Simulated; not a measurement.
## Bands by layer and vacuum level of the (210) face of CsCl-type SnSb (slab Sn6Sb5)

How far below the vacuum do the levels of the (210) face of CsCl-type SnSb (slab Sn6Sb5) lie, and where along the normal do they sit?

Main program and level: unnamed code; DFT, PBEsol, plane-wave PAW, default files, scalar-relativistic, in the first sound run; inputs show where later runs differ.

**1. Starting point**

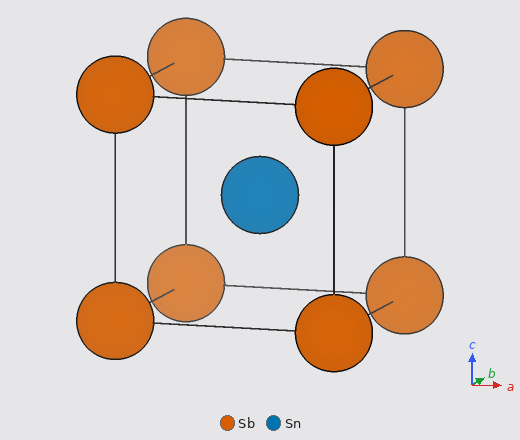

The cell as given, slightly off an axis (antimony orange, tin blue). Some periodic images of atoms are drawn too.

**2. The crystal that the slab is cut from**

The crystal itself, as given and without relaxation, is the reference for what the surface changes.

Input file input.yaml:

```yaml
crystal:
  lattice:
    - [3.502, 0.0, 0.0]
    - [0.0, 3.502, 0.0]
    - [0.0, 0.0, 3.502]
  atoms:
    - { symbol: Sb, position: [0.0, 0.0, 0.0] }
    - { symbol: Sn, position: [0.5, 0.5, 0.5] }
kpoints:
  mp_grid: { grid: [6, 6, 6] }
scf:
  occupations: { method: fermi_dirac, width: 0.05 }
  n_extra_bands: 4
hamiltonian:
  xc: pbesol
  pseudopotentials: { kind: paw }
output:
  forces: true
  stress: true
```

The run is started by

```
> dft run input.yaml --threads 4 --pin off --max-ram 14336MiB --backend cpu --events-out ev --progress --plain --runs-dir out
```

Numbers of over 12 decimals in the logs are rounded to 6 here.

Output:

```text
scf.n_extra_bands = 4 over 15 filled bands (N_el = 29.0): the run solves 19 bands
Engine: dft, aarch64-unknown-linux-gnu
Pseudopotentials: kind: paw
Pseudopotential: Sb, paw, valence charge 15, recommended cutoff 420 eV (normal), Sb.paw
Pseudopotential: Sn, paw, valence charge 14, recommended cutoff 420 eV (normal), Sn.paw
Functional definition: PBEsol
  exchange = pbesol_x
  correlation = pbesol_c
Crystal: 2 atoms, lattice volume = 42.949 Å³
Basis set: ecut = 420 eV, 847 PW (Γ), exchange–correlation on 48×48×48 points (8 copies of the dense FFT grid, shifted against one another)
Bands: 19, of which v1, the nominal top of the filled ones, is band 15 counted from 1 (14 counted from 0)
Symmetry: 48 space group operations
Space group: Pm-3m (ITA 221), of the structure as read, at distance tolerance 3.5e-5 Å
k-points: 20 of 216
Non-local potential: Sb, projectors of the file, l = 0: 2, l = 1: 2, l = 2: 2, l = 3: 2
Non-local potential: Sn, projectors of the file, l = 0: 2, l = 1: 2, l = 2: 2, l = 3: 2
PAW form: soft (Blöchl's): semilocal exchange-correlation on the pseudo side does not see the compensation charge
PAW frozen core: Sb, regenerated for the run's functional, and the local potential with it (the file was generated under x = pbe(κ = 0.804, μ = 0.219515), c = pbe(β = 0.066725))
PAW frozen core: Sn, regenerated for the run's functional, and the local potential with it (the file was generated under x = pbe(κ = 0.804, μ = 0.219515), c = pbe(β = 0.066725))
PAW one-centre angular grid: Sb, 590 points (default); XC on 64 Gauss nodes
PAW one-centre angular grid: Sn, 590 points (default); XC on 64 Gauss nodes
Initial density: superposition of atomic densities (neutral atoms: chi_scale 0, normalization atom), corrected by the library's trained network
Initial wavefunctions: pseudopotential atomic-orbital guess
Functional: x = pbesol(κ = 0.804, μ = 0.123457), c = pbesol(β = 0.046)
SCF iter   1: F=—  HF=-12357.284124 eV  |F-HF|=—  |Δ(HF+E_count)|=         —  Δρ=3.31e-3  dr2=7.22e-3  ethr=1.77e-3  ⟨swp⟩=7.0  Hψ=2029  notcnv=0
preconditioner: auto → Resta (q_TF=auto, 2.555 Å⁻¹)  ε∞=2.6  [insulator: Δε(μ)=0.342 eV  Ē_g=23.762 eV  σ=0.050 eV  W_gap=0.55  n_scr=18 (ndim 8)  ℏωp=30.5 eV  f_vac=0.000  D(μ)=1.16/eV (n_scr^D=6)  ε∞_Penn≈2.6]
SCF iter   2: F=—  HF=-12357.279703 eV  |F-HF|=—  |Δ(HF+E_count)|=   4.42e-3  Δρ=1.63e-3  dr2=1.05e-3  ethr=2.49e-5  ⟨swp⟩=2.9  Hψ=857  notcnv=0  defer=2
SCF iter   3: F=—  HF=-12357.279321 eV  |F-HF|=—  |Δ(HF+E_count)|=   3.82e-4  Δρ=2.93e-4  dr2=3.27e-5  ethr=3.61e-6  ⟨swp⟩=2.0  Hψ=668  notcnv=0  defer=2
SCF iter   4: F=—  HF=-12357.279310 eV  |F-HF|=—  |Δ(HF+E_count)|=   1.10e-5  Δρ=1.16e-4  dr2=3.44e-6  ethr=1.13e-7  ⟨swp⟩=2.1  Hψ=665  notcnv=0  defer=2
SCF iter   5: F=—  HF=-12357.279311 eV  |F-HF|=—  |Δ(HF+E_count)|=   4.73e-7  Δρ=2.32e-5  dr2=1.50e-7  ethr=1.19e-8  ⟨swp⟩=2.5  Hψ=570  notcnv=0  defer=2
SCF iter   6: F=-12357.279311 eV  HF=-12357.279311 eV  |F-HF|=4.62e-10  |Δ(HF+E_count)|=   1.83e-8  Δρ=1.87e-6  dr2=9.98e-10  ethr=3.45e-10  ⟨swp⟩=4.1  Hψ=1147  notcnv=0
SCF 1 converged in 6 iterations: F = -12357.279311 eV  dr2 = 9.98e-10
  greatest PAW one-centre occupation: 0.997 electrons in one spin orbital (limit 2), on the Sb atom at site 0 (counted from 0), in its partial waves of l = 2
SCF converged after 6 iterations
Free energy (F): -12357.279311 eV
Harris-Foulkes:  -12357.279311 eV  (|F-HF|=4.62e-10)
Internal energy: -12357.270367 eV  (E = F + TS)
E sigma→0 (E₀):  -12357.274839 eV
Entropy (-TS):   -0.008943 eV (-4.472 meV/atom)
Fermi energy:    15.232366 eV
--- Per-component energies (eV) ---
  E_band       = -121.810968
  E_kinetic    = 401.924749
  E_local      = -1909.816348  (includes V_loc(G=0)·N_el)
  E_nonlocal   = 334.297344
  E_hartree    = 1049.433283
  E_xc         = -521.095308
  E_vxc        = -199.180758  (∫ρ·V_xc dr)
  E_paw        = -8564.372914  (= ΣΔE_a)
  E_vpaw       = -847.900805  (= ΣTr[D̂ρ^β])
  E_aug_tail   = -0.000002  (compensation charges beyond the density's cutoff)
  E_ewald      = -3148.257867
  E_core_change = 0.616697  (= ΣΔE_core)
  E_smearing   = -0.008943  (= −TS)
  E_closure    = -0.000000  (closes the sum)
  Σ components = -12357.279311   (vs F -12357.279311, Δ=0.00e0)
--- Forces (eV/Å), atoms counted from 1 ---
  atom   1  Sb     0.00000000     0.00000000     0.00000000
  atom   2  Sn     0.00000000     0.00000000     0.00000000
  max |Σ_I F_I| component: 9.47e-30 eV/Å
--- Stress (GPa, compression-positive) ---
       18.411855       0.000000       0.000000
        0.000000      18.411855       0.000000
        0.000000       0.000000      18.411855
  P = ⅓ Tr σ = 18.4119 GPa (184.119 kbar)
```

It took 0.49 s on 4 threads of Arm Neoverse V1, shared host; peak memory 0.31 GiB.

This step gave:

| Property | Result |
| --- | --- |
| free energy | -12357.2793 eV |
| energy at zero smearing | -12357.2748 eV |
| smearing term TS | 0.008943 eV |
| Fermi energy | 15.23 eV |
| symmetry operations | 48 |
| pressure | 18.41 GPa |

At this lattice the functional leaves a pressure of 18.4 GPa, which widens the bands against the functional's own equilibrium.

The run ends at a pressure of 18.41 GPa.

**3. Relaxation**

System of this step: Sn6Sb5. The cell holds 11 atoms: 6 Sn and 5 Sb. Cell: a = 3.502 Å, b = 7.831 Å, c = 20.831 Å, α = 90.0°, β = 90.0°, γ = 90.0°. It derives from SnSb. How the cell was made: not stoichiometric; both faces alike. Regions: L1, 1 atom (1 Sn); L2, 1 atom (1 Sb); L3, 1 atom (1 Sn); mid, 5 atoms (3 Sb and 2 Sn); rest, 3 atoms (2 Sn and 1 Sb). Vacuum lies along c.

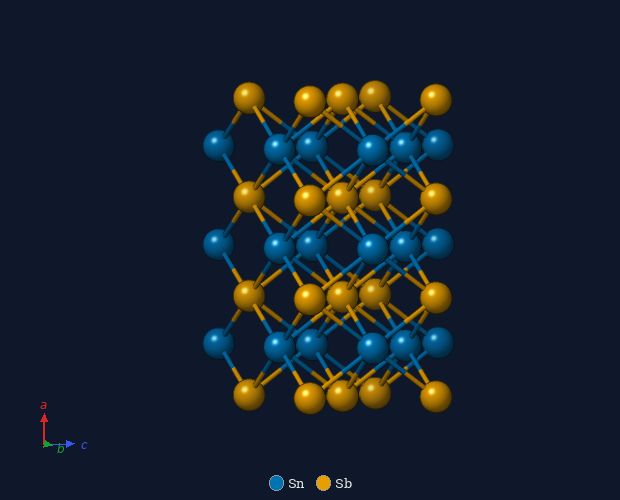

The cell of this step (tin blue, antimony orange). 3×1×1 cells are drawn. Some periodic images of atoms are drawn too.

The cut or typed positions aren't at rest, and spectra shift with geometry, so the relaxation comes first. 3 atoms are held to stand for the bulk.

Input file input.yaml:

```yaml
crystal:
  lattice:
    - [3.502, 0.0, 0.0]
    - [0.0, 7.8307100572, 0.0]
    - [0.0, 0.0, 20.8307100572]
  atoms:
    - { symbol: Sn, position: [0.5, 0.016878058, 0.687960709] }
    - { symbol: Sb, position: [1.0, 0.716878058, 0.650368567] }
    - { symbol: Sn, position: [0.5, 0.416878058, 0.612776425] }
    - { symbol: Sb, position: [1.0, 0.116878058, 0.575184284] }
    - { symbol: Sn, position: [0.5, 0.816878058, 0.537592142] }
    - { symbol: Sb, position: [1.0, 0.516878058, 0.5] }
    - { symbol: Sn, position: [0.5, 0.216878058, 0.462407858] }
    - { symbol: Sb, position: [1.0, 0.916878058, 0.424815716] }
    - { symbol: Sn, position: [0.5, 0.616878058, 0.387223575] }
    - { symbol: Sb, position: [1.0, 0.316878058, 0.349631433] }
    - { symbol: Sn, position: [0.5, 0.016878058, 0.312039291] }
kpoints:
  mp_grid: { grid: [8, 4, 1] }
scf:
  occupations: { method: fermi_dirac, width: 0.05 }
  n_extra_bands: 10
hamiltonian:
  xc: pbesol
  pseudopotentials: { kind: paw }
output:
  forces: true
  write_potential: true
  volumetric_format: []
relax:
  f_tol: 0.03
  max_steps: 45
  constraints: [{ sites: [4, 5, 6] }]
```

Output:

```text
[...]
Crystal: 11 atoms, lattice volume = 571.244 Å³
Basis set: ecut = 420 eV, 11117 PW (Γ), exchange–correlation on 48×108×288 points (8 copies of the dense FFT grid, shifted against one another)
Bands: 90, of which v1, the nominal top of the filled ones, is band 80 counted from 1 (79 counted from 0)
Symmetry: 4 space group operations
[...]
k-points: 15 of 32
[...]
SCF iter   1: F=—  HF=-67735.139195 eV  |F-HF|=—  |Δ(HF+E_count)|=         —  Δρ=2.24e-3  dr2=7.19e-2  ethr=1.77e-3  ⟨swp⟩=9.3  Hψ=6210  notcnv=0  defer=1
[...]
SCF iter   6: F=-67735.117745 eV  HF=-67735.117745 eV  |F-HF|=3.27e-7  |Δ(HF+E_count)|=   4.08e-6  Δρ=1.21e-5  dr2=2.65e-6  ethr=1.42e-8  ⟨swp⟩=13.5  Hψ=14323  notcnv=0
SCF 1 converged in 6 iterations: F = -67735.117745 eV  dr2 = 2.65e-6
[...]
relax step   1: F+E_penalty+E_count = -67735.11774479 eV  Δ(F+E_penalty+E_count) = +0.000e0 eV  max|allowed force component| = 9.075e-1 eV/Å  Δτ_max = 0.0000 Å  (6 SCF iters, dr2 threshold 2.25e-5 eV, accepted)
[...]
iter 1 solved again at ethr=1.16e-4 eV; its pass at ethr=3.10e-3 eV (dr2=1.85e-1 eV) is discarded
[...]
SCF iter   5: F=-67735.943929 eV  HF=-67735.943944 eV  |F-HF|=1.44e-5  |Δ(HF+E_count)|=   1.03e-6  Δρ=3.36e-5  dr2=1.77e-5  ethr=3.24e-8  ⟨swp⟩=11.5  Hψ=13862  notcnv=0
SCF 2 converged in 5 iterations: F = -67735.943929 eV  dr2 = 1.77e-5
[...]
relax step   2: F+E_penalty+E_count = -67735.94392941 eV  Δ(F+E_penalty+E_count) = -8.262e-1 eV  max|allowed force component| = 4.047e-1 eV/Å  Δτ_max = 0.1916 Å  (5 SCF iters, dr2 threshold 5.15e-5 eV, accepted)
SCF iter   1: F=—  HF=-67736.241121 eV  |F-HF|=—  |Δ(HF+E_count)|=         —  Δρ=2.83e-3  dr2=9.15e-2  ethr=7.42e-4  ⟨swp⟩=6.5  Hψ=3576  notcnv=0  defer=20
[...]
SCF iter   6: F=-67736.229878 eV  HF=-67736.229878 eV  |F-HF|=2.77e-8  |Δ(HF+E_count)|=   1.64e-6  Δρ=6.26e-6  dr2=2.93e-7  ethr=6.44e-9  ⟨swp⟩=12.3  Hψ=13271  notcnv=0
SCF 3 converged in 6 iterations: F = -67736.229878 eV  dr2 = 2.93e-7
relax step   3: F+E_penalty+E_count = -67736.22987759 eV  Δ(F+E_penalty+E_count) = -2.859e-1 eV  max|allowed force component| = 2.374e-1 eV/Å  Δτ_max = 0.1947 Å  (6 SCF iters, dr2 threshold 1.02e-5 eV, accepted)
[...]
relax step   4: F+E_penalty+E_count = -67736.35704336 eV  Δ(F+E_penalty+E_count) = -1.272e-1 eV  max|allowed force component| = 2.314e-1 eV/Å  Δτ_max = 0.1946 Å  (5 SCF iters, dr2 threshold 1.12e-5 eV, accepted)
[...]
relax step   5: F+E_penalty+E_count = -67736.43957788 eV  Δ(F+E_penalty+E_count) = -8.253e-2 eV  max|allowed force component| = 1.450e-1 eV/Å  Δτ_max = 0.1932 Å  (6 SCF iters, dr2 threshold 1.84e-5 eV, accepted)
[...]
relax step   6: F+E_penalty+E_count = -67736.46185761 eV  Δ(F+E_penalty+E_count) = -2.228e-2 eV  max|allowed force component| = 1.216e-1 eV/Å  Δτ_max = 0.1913 Å  (6 SCF iters, dr2 threshold 8.25e-6 eV, accepted)
[...]
relax step   7: F+E_penalty+E_count = -67736.47088315 eV  Δ(F+E_penalty+E_count) = -9.026e-3 eV  max|allowed force component| = 7.598e-2 eV/Å  Δτ_max = 0.0778 Å  (4 SCF iters, dr2 threshold 5.80e-6 eV, accepted)
[...]
relax step   8: F+E_penalty+E_count = -67736.47309630 eV  Δ(F+E_penalty+E_count) = -2.213e-3 eV  max|allowed force component| = 4.697e-2 eV/Å  Δτ_max = 0.0464 Å  (4 SCF iters, dr2 threshold 2.26e-6 eV, accepted)
SCF iter   1: F=—  HF=-67736.474041 eV  |F-HF|=—  |Δ(HF+E_count)|=         —  Δρ=1.65e-4  dr2=3.05e-4  ethr=5.91e-7  ⟨swp⟩=3.3  Hψ=3447  notcnv=0  defer=16
[...]
SCF iter   5: F=-67736.474139 eV  HF=-67736.474139 eV  |F-HF|=1.46e-8  |Δ(HF+E_count)|=   3.74e-9  Δρ=1.63e-6  dr2=2.48e-8  ethr=6.29e-11  ⟨swp⟩=11.2  Hψ=10424  notcnv=0
SCF 9 converged in 5 iterations: F = -67736.474139 eV  dr2 = 2.48e-8
relax step   9: F+E_penalty+E_count = -67736.47413884 eV  Δ(F+E_penalty+E_count) = -1.043e-3 eV  max|allowed force component| = 2.685e-3 eV/Å  Δτ_max = 0.0123 Å  (5 SCF iters, accepted)
NSCF: frozen V_eff on 15 k-points
the band table was solved once a step of the walk had ended and its energy, with any forces and stress, was formed, with the checks that follow a solve (6005 applications of the Hamiltonian). They found nothing against the state; the energy, forces and stress were not computed again (output.eigenvalues in the input reference)
WARN: The output density's exchange-correlation potential varies sharply where the density is thin. Do not read a vacuum level from v_tot or v_xc, or from such a field of the output density. On a cell that repeats whose density bears no net charge and no dipole along the vacuum's axis use v_es (v_loc + v_h of the components); under efield.dipole_correction with no amplitude use v_es + v_field, which holds any externa [...]
SCF converged after 5 iterations
Free energy (F): -67736.474139 eV
[...]
Internal energy: -67736.430573 eV  (E = F + TS)
E sigma→0 (E₀):  -67736.452356 eV
Entropy (-TS):   -0.043566 eV (-3.961 meV/atom)
Fermi energy:    3.901191 eV
[...]
--- Forces (eV/Å), atoms counted from 1 ---
  atom   1  Sn    -0.00000000    -0.00036625    -0.00268485
  atom   2  Sb     0.00000000     0.00063585     0.00114281
  atom   3  Sn     0.00000000    -0.00117005     0.00046331
  atom   4  Sb     0.00000000     0.00085299     0.00084030
  atom   5  Sn     0.00000000     0.29910970     0.22313261
  atom   6  Sb     0.00000000     0.00000000     0.00000000
  atom   7  Sn    -0.00000000    -0.29910970    -0.22313261
  atom   8  Sb    -0.00000000    -0.00085299    -0.00084030
  atom   9  Sn    -0.00000000     0.00117005    -0.00046331
  atom  10  Sb    -0.00000000    -0.00063585    -0.00114281
  atom  11  Sn     0.00000000     0.00036625     0.00268485
  max |Σ_I F_I| component: 1.47e-17 eV/Å
--- Band table (eV; the first three rows and the last of 15) ---
  k-point 0: bands = [... 76 lower, 3.9554, 4.2603, 4.4595, 4.9709, 5.2321, 5.3152, 5.7261, 5.8809, ... 6 higher]
  k-point 1: bands = [... 76 lower, 4.1731, 4.5637, 4.9507, 4.9657, 5.1071, 5.4867, 5.8124, 6.0080, ... 6 higher]
  k-point 2: bands = [... 76 lower, 4.3339, 4.5945, 4.6322, 4.7247, 5.0587, 5.7104, 5.7816, 6.2944, ... 6 higher]
  k-point 14: bands = [... 76 lower, 2.1090, 2.1745, 2.2317, 2.9308, 3.0697, 3.2340, 3.4296, 4.4742, ... 6 higher]
--- Relaxed structure (9 steps of the walk, 9 accepted, 0 SCFs on fresh bases) ---
  F+E_penalty+E_count = -67736.47413884 eV   max|allowed force component| = 2.685e-3 eV/Å
  atoms:
    - { symbol: Sn, position: [0.500000, 0.098371, 0.719630] }
    - { symbol: Sb, position: [1.000000, 0.791264, 0.671949] }
    - { symbol: Sn, position: [0.500000, 0.467639, 0.630426] }
    - { symbol: Sb, position: [1.000000, 0.130053, 0.598750] }
    - { symbol: Sn, position: [0.500000, 0.816878058, 0.537592142] }
    - { symbol: Sb, position: [1.000000, 0.516878058, 0.5] }
    - { symbol: Sn, position: [0.500000, 0.216878, 0.462407858] }
    - { symbol: Sb, position: [1.000000, 0.903703, 0.401250] }
    - { symbol: Sn, position: [0.500000, 0.566117, 0.369574] }
    - { symbol: Sb, position: [1.000000, 0.242492, 0.328051] }
    - { symbol: Sn, position: [0.500000, -0.064615, 0.280370] }
```

Wall time 1.9 min (4 threads); peak memory 1.7 GiB; 7.4 min of CPU time.

Step by step:

| step | energy less that of the first step (eV) | largest force component (eV/Å) |
| --- | --- | --- |
| 1 | 0.0000 | 0.9075 |
| 2 | -0.8262 | 0.4047 |
| 3 | -1.1121 | 0.2374 |
| 4 | -1.2393 | 0.2314 |
| 5 | -1.3218 | 0.1450 |
| 6 | -1.3441 | 0.1216 |
| 7 | -1.3531 | 0.0760 |
| 8 | -1.3554 | 0.0470 |
| 9 | -1.3564 | 0.0027 |

The run keeps the 4 symmetry operations that it works with, so distortions that break them were not tested.

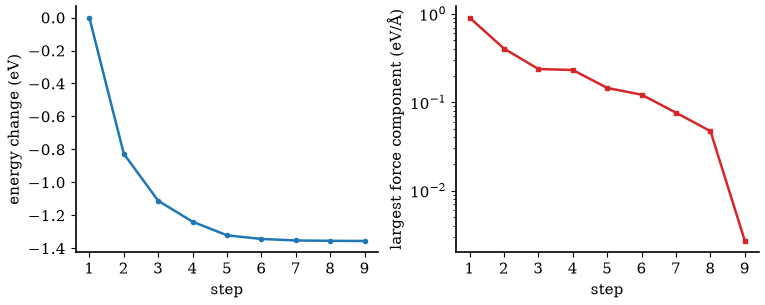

Energy and largest force along the relaxation.

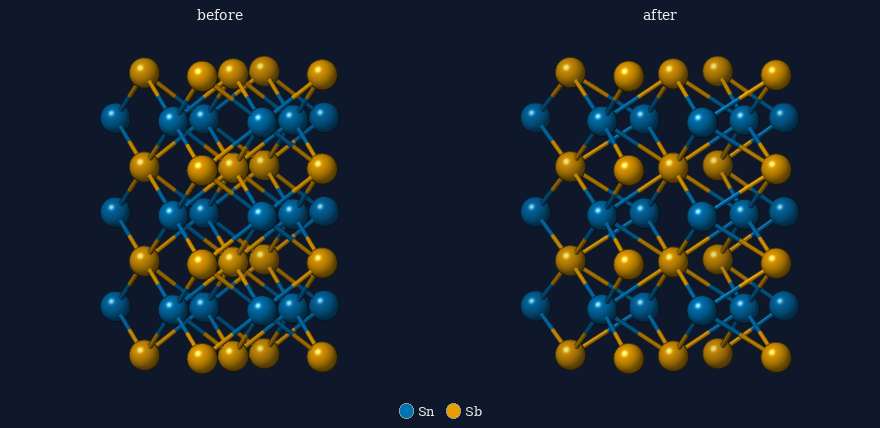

The structure before and after the relaxation, drawn at the same scale.

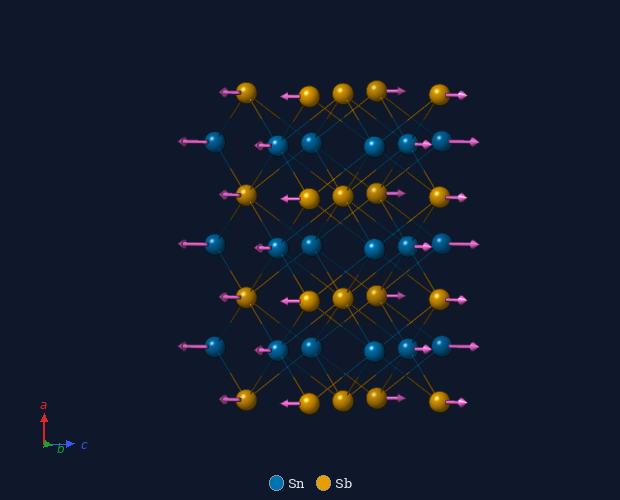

Displacements in the relaxation, exaggerated; the longest in the cell stands for 0.92 Å. 3×1×1 cells are drawn. Some periodic images of atoms are drawn too.

The atoms that moved most (Å):

```csv
atom,dx,dy,dz,length
Sn1,0.000,0.638,0.660,0.918
Sn11,0.000,-0.638,-0.660,0.918
Sb10,0.000,-0.582,-0.450,0.736
Sb2,0.000,0.582,0.450,0.736
Sn9,0.000,-0.397,-0.368,0.541
Sn3,0.000,0.397,0.368,0.541
Sb8,0.000,-0.103,-0.491,0.502
Sb4,0.000,0.103,0.491,0.502
```

The relaxed structure:

```cif
data_structure
_symmetry_space_group_name_H-M 'P 1'
_symmetry_Int_Tables_number 1
_cell_length_a 3.5020
_cell_length_b 7.8307
_cell_length_c 20.8307
_cell_angle_alpha 90.000
_cell_angle_beta 90.000
_cell_angle_gamma 90.000
_cell_volume 571.24
loop_
_atom_site_label
_atom_site_type_symbol
_atom_site_fract_x
_atom_site_fract_y
_atom_site_fract_z
_atom_site_occupancy
Sn1 Sn 0.50000 0.09837 0.71963 1
Sb2 Sb 0.00000 0.79126 0.67195 1
Sn3 Sn 0.50000 0.46764 0.63043 1
Sb4 Sb 0.00000 0.13005 0.59875 1
Sn5 Sn 0.50000 0.81688 0.53759 1
Sb6 Sb 0.00000 0.51688 0.50000 1
Sn7 Sn 0.50000 0.21688 0.46241 1
Sb8 Sb 0.00000 0.90370 0.40125 1
Sn9 Sn 0.50000 0.56612 0.36957 1
Sb10 Sb 0.00000 0.24249 0.32805 1
Sn11 Sn 0.50000 0.93538 0.28037 1
```

This step gave:

| Quantity | Value |
| --- | --- |
| free energy | -67736.4741 eV |
| energy at zero smearing | -67736.4524 eV |
| smearing term TS | 0.04357 eV |
| Fermi energy | 3.901 eV |
| symmetry operations | 4 |
| work function, upper face | 4.009 eV |
| work function, lower face | 4.009 eV |

Moves this large partly reflect the lattice, which isn't this functional's own: the parent crystal stands at 18.4 GPa.

(Part 1 of 4 ends here.)

[Logs are printed without paths, hosts, clocks, repeated set-up lines and the standing remarks that a program may print on its own settings, such as how far it seeks lower states.]

[Hosts, paths, dates, database ids (printed as entryN), source tags and the programs' standing remarks are cut or masked in the printed files.]

[Maps of the electrostatic potential energy from the program leave out the sawtooth potential of an applied field or a dipole correction, so their vacuum need not be flat; work functions include it.]
